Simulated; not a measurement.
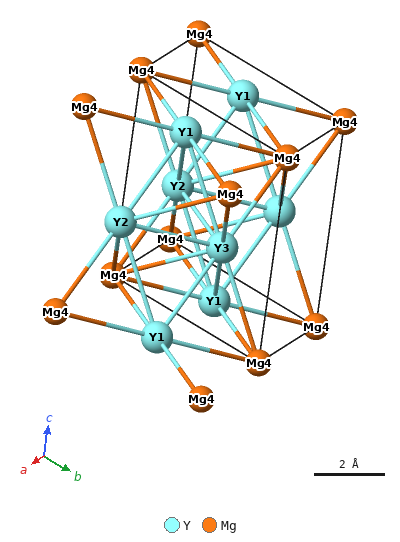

Figure 1. The structure as given in the input (ball-and-stick view of the cell of the calculation, repeated 2 × 1 × 1, seen slightly off an axis; atoms are numbered from 1 in the order of the input). Near neighbours in the crystal (not all of them lie inside the picture): Y has 4 Mg at 3.48 to 3.50 Å and 8 Y at 3.48 to 3.50 Å; Mg has 12 Y at 3.48 to 3.50 Å.

**Y3Mg: single-point calculation**

The run: single-point calculation of Y3Mg (I4/mmm, 4 atoms in the cell). Method and program: DFT PBEsol, scalar-relativistic, plane waves, PAW, no spin polarisation.

The structure derives from a Materials Project entry. Figures and captions count atoms from 1; the log counts them from 0 in places.

### Log
```
Engine: dft, aarch64-unknown-linux-gnu
Pseudopotentials: kind: paw
Pseudopotential: Y, paw, valence charge 11, recommended cutoff 420 eV (normal), Y.paw
Pseudopotential: Mg, paw, valence charge 10, recommended cutoff 420 eV (normal), Mg.paw
Functional definition: PBEsol
  exchange = pbesol_x
  correlation = pbesol_c
Crystal: 4 atoms, lattice volume = 120.281 Å³
Basis set: ecut = 420 eV, 2389 PW (Γ), exchange–correlation on 72×72×90 points (8 copies of the dense FFT grid, shifted against one another)
Bands: 26, of which v1, the nominal top of the filled ones, is band 22 counted from 1 (21 counted from 0)
Symmetry: 16 space group operations
Space group: I4/mmm (ITA 139), of the structure as read, at distance tolerance 4.9e-5 Å
k-points: 59 of 512
Non-local potential: Y, projectors of the file, l = 0: 3, l = 1: 2, l = 2: 2, l = 3: 1
Non-local potential: Mg, projectors of the file, l = 0: 3, l = 1: 2, l = 2: 1
PAW form: soft (Blöchl's): semilocal exchange-correlation on the pseudo side does not see the compensation charge
PAW frozen core: Y, regenerated for the run's functional, and the local potential with it (the file was generated under x = pbe(κ = 0.804, μ = 0.2195149727645171), c = pbe(β = 0.06672455060314922))
PAW frozen core: Mg, regenerated for the run's functional, and the local potential with it (the file was generated under x = pbe(κ = 0.804, μ = 0.2195149727645171), c = pbe(β = 0.06672455060314922))
PAW one-centre angular grid: Y, 590 points (default); XC on 64 Gauss nodes
PAW one-centre angular grid: Mg, 110 points (default); XC on 64 Gauss nodes
Initial density: superposition of atomic densities (neutral atoms: chi_scale 0, normalization atom), corrected by the library's trained network
Initial wavefunctions: pseudopotential atomic-orbital guess
Functional: x = pbesol(κ = 0.804, μ = 0.12345679012345678), c = pbesol(β = 0.046)
SCF iter   1: F=—  HF=-13297.133476 eV  |F-HF|=—  |Δ(HF+E_count)|=         —  Δρ=2.67e-3  dr2=1.06e-2  ethr=1.77e-3  ⟨swp⟩=5.2  Hψ=6830  notcnv=0
preconditioner: auto → Kerker (q_TF=auto, 2.298 Å⁻¹)  [metal: Δε(μ)=0.001 eV  Ē_g=2.276 eV  σ=0.050 eV  W_gap=0.01  n_scr=22 (ndim 8)  ℏωp=11.2 eV  f_vac=0.000  D(μ)=7.16/eV (n_scr^D=68)]
SCF iter   2: F=—  HF=-13297.131885 eV  |F-HF|=—  |Δ(HF+E_count)|=   1.59e-3  Δρ=1.57e-3  dr2=3.76e-3  ethr=2.45e-5  ⟨swp⟩=1.2  Hψ=2062  notcnv=0  defer=1
SCF iter   3: F=—  HF=-13297.131332 eV  |F-HF|=—  |Δ(HF+E_count)|=   5.54e-4  Δρ=3.03e-4  dr2=1.97e-4  ethr=8.75e-6  ⟨swp⟩=2.0  Hψ=1855  notcnv=0  defer=1
SCF iter   4: F=—  HF=-13297.131294 eV  |F-HF|=—  |Δ(HF+E_count)|=   3.77e-5  Δρ=7.53e-5  dr2=5.29e-6  ethr=4.57e-7  ⟨swp⟩=2.0  Hψ=1992  notcnv=0  defer=1
SCF iter   5: F=—  HF=-13297.131293 eV  |F-HF|=—  |Δ(HF+E_count)|=   3.49e-7  Δρ=1.24e-5  dr2=2.60e-7  ethr=1.23e-8  ⟨swp⟩=2.0  Hψ=2585  notcnv=0  defer=1
SCF iter   6: F=-13297.131293 eV  HF=-13297.131293 eV  |F-HF|=8.12e-9  |Δ(HF+E_count)|=   3.92e-8  Δρ=3.35e-6  dr2=1.65e-8  ethr=2.33e-10  ⟨swp⟩=5.3  Hψ=6136  notcnv=0
SCF 1 converged in 6 iterations: F = -13297.131293 eV  dr2 = 1.65e-8
  greatest PAW one-centre occupation: 1.000 electrons in one spin orbital (limit 2), on the Mg atom at site 3 (counted from 0), in its partial waves of l = 0
SCF converged after 6 iterations
Free energy (F): -13297.131293 eV
Harris-Foulkes:  -13297.131293 eV  (|F-HF|=8.12e-9)
Internal energy: -13297.122463 eV  (E = F + TS)
E sigma→0 (E₀):  -13297.126878 eV
Entropy (-TS):   -0.008830 eV (-2.208 meV/atom)
Fermi energy:    8.568073 eV
--- Per-component energies (eV) ---
  E_band       = -709.683741
  E_kinetic    = 988.472656
  E_local      = -3471.590352  (includes V_loc(G=0)·N_el)
  E_nonlocal   = 251.956692
  E_hartree    = 1170.662272
  E_xc         = -541.831796
  E_vxc        = -629.089849  (∫ρ·V_xc dr)
  E_paw        = -8601.594460  (= ΣΔE_a)
  E_vpaw       = -190.758677  (= ΣTr[D̂ρ^β])
  E_aug_tail   = 0.000006  (compensation charges beyond the density's cutoff)
  E_ewald      = -3093.702663
  E_core_change = 0.505181  (= ΣΔE_core)
  E_smearing   = -0.008830  (= −TS)
  E_closure    = 0.000000  (closes the sum)
  Σ components = -13297.131293   (vs F -13297.131293, Δ=0.00e0)
--- Forces (eV/Å), atoms counted from 1 ---
  atom   1  Y      0.00000000    -0.00000000    -0.00000000
  atom   2  Y      0.00000000     0.00000000    -0.00000000
  atom   3  Y     -0.00000000     0.00000000     0.00000000
  atom   4  Mg    -0.00000000    -0.00000000    -0.00000000
  max |Σ_I F_I| component: 2.80e-29 eV/Å
--- Stress (GPa, compression-positive) ---
       -1.829534       0.000000       0.000000
        0.000000      -1.829534      -0.000000
        0.000000      -0.000000      -1.855109
  P = ⅓ Tr σ = -1.8381 GPa (-18.381 kbar)
--- Band table (eV; the first three rows and the last of 59) ---
  k-point 0: bands = ["-66.2939", "-34.0258", "-33.9484", "-33.9052", "-33.2430", "-33.2311", "-33.2311", "-14.2600", "-14.1767", "-14.1767", "-14.0126", "-14.0126", "-13.9805", "-13.7930", "-13.7930", "-13.7711", "3.4695", "7.0958", "7.4741", "8.1668", "8.3569", "8.3569", "8.9950", "9.4588", "9.4588", "10.3698"]
  k-point 1: bands = ["-66.2939", "-34.0234", "-33.9485", "-33.9077", "-33.2430", "-33.2311", "-33.2311", "-14.2435", "-14.1931", "-14.1931", "-13.9920", "-13.9920", "-13.9789", "-13.7968", "-13.7968", "-13.7908", "3.5979", "6.8307", "7.5847", "8.2218", "8.3215", "8.3215", "8.6947", "9.5790", "9.5790", "10.1602"]
  k-point 2: bands = ["-66.2939", "-34.0172", "-33.9486", "-33.9140", "-33.2429", "-33.2311", "-33.2311", "-14.2234", "-14.2234", "-14.1962", "-13.9749", "-13.9490", "-13.9490", "-13.8460", "-13.8084", "-13.8084", "3.9703", "6.4109", "7.4471", "8.1799", "8.2666", "8.2666", "8.3724", "9.8275", "9.8275", "9.9918"]
  k-point 58: bands = ["-66.2939", "-33.9773", "-33.9773", "-33.9242", "-33.2430", "-33.2311", "-33.2311", "-14.3506", "-14.2263", "-14.1461", "-14.1461", "-13.8536", "-13.8357", "-13.8357", "-13.8133", "-13.8131", "5.8496", "6.8328", "6.8328", "7.2605", "8.3841", "8.7959", "8.7959", "9.2255", "10.0937", "10.0937"]
--- Bader charges: 4 sites ---
  site symbol  charge [e]  shift [e]
     0      Y     -0.1645     0.0000
     1      Y      0.2238     0.0000
     2      Y      0.2238     0.0000
     3     Mg     -0.2831     0.0000
  estimated error of the sums over rays = 9.2e-4 e
```

This output came from the following input.

### The input
```yaml
crystal:
  lattice:
    - [4.956376, 0.0, 0.0]
    - [0.0, 4.956376, 0.0]
    - [-2.478188, -2.478188, 4.896287]
  atoms:
    - { symbol: "Y", position: [0.5, 0.5, 0.0] }
    - { symbol: "Y", position: [0.75, 0.25, 0.5] }
    - { symbol: "Y", position: [0.25, 0.75, 0.5] }
    - { symbol: Mg, position: [0.0, 0.0, 0.0] }
basis:
  ecutwfc: 420
  fft_grid_basis: typed
kpoints:
  mp_grid: { grid: [8, 8, 8] }
hamiltonian:
  xc: pbesol
  pseudopotentials: { kind: paw }
scf:
  occupations: { method: gaussian, width: 0.05 }
output:
  forces: true
  stress: true
  eigenvalues: true
  bader: true
  write_density: true
  volumetric_format: npy
```

Command:
```bash
dft run input.yaml --threads 1 --pin off --max-ram 2560MiB --backend cpu --events-out ev --progress --plain --runs-dir out
```

### Key numbers

| quantity | value |
| --- | --- |
| outcome | converged |
| space group (tolerance 0.01 Å) | I4/mmm (139) |
| electrons treated | 43 |
| free energy | −13297.1313 eV |
| Fermi energy | 8.568 eV |
| gap on the k-point mesh | none (metallic) |
| pressure | −1.84 GPa |
| largest force (length of the vector) | under 0.001 eV/Å |
| hardware | 1 thread of Arm Neoverse N1, 98 GiB of memory available, shared host |
| wall time | 42 s |
| peak memory | 0.42 GiB |
